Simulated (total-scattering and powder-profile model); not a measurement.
# Reading crystallite size from peak widths: Ca₅Zn₃

Ca₅Zn₃ in the tetragonal space group I4/mcm, with a = 7.862 Å and c = 15.265 Å (computed by DFT). The lines were simulated for X-rays of 0.4959 Å with everything equal but the crystallites: large ones, ones of 100 nm and 12 nm, and ones with a microstrain of 0.1 %. The left panel shows the shape that the simulation gives one line, without its neighbours; the right one shows the widths of all lines.

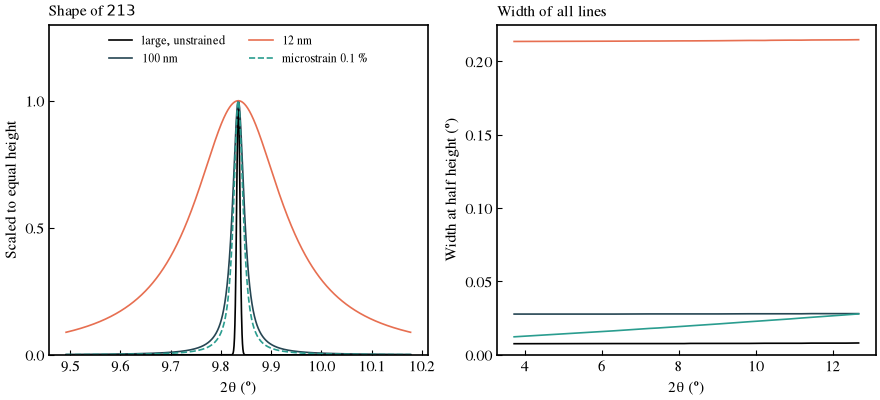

(213) at 9.8° is 0.008° wide for large, unstrained crystallites, which is the instrument's share, and 0.214° for crystallites of 12 nm. Scherrer's formula D = 0.9λ/(β cos θ), with the difference of 0.206° as β, gives 12.4 nm, close to the 12 nm put in. Microstrain, a spread of the lattice constants, broadens lines by 4ε tan θ and so acts most at high angles, while the size broadens them by 1/cos θ, nearly evenly at low angles. That difference tells the two apart. The run says nothing on whether this crystal structure is the stable one.
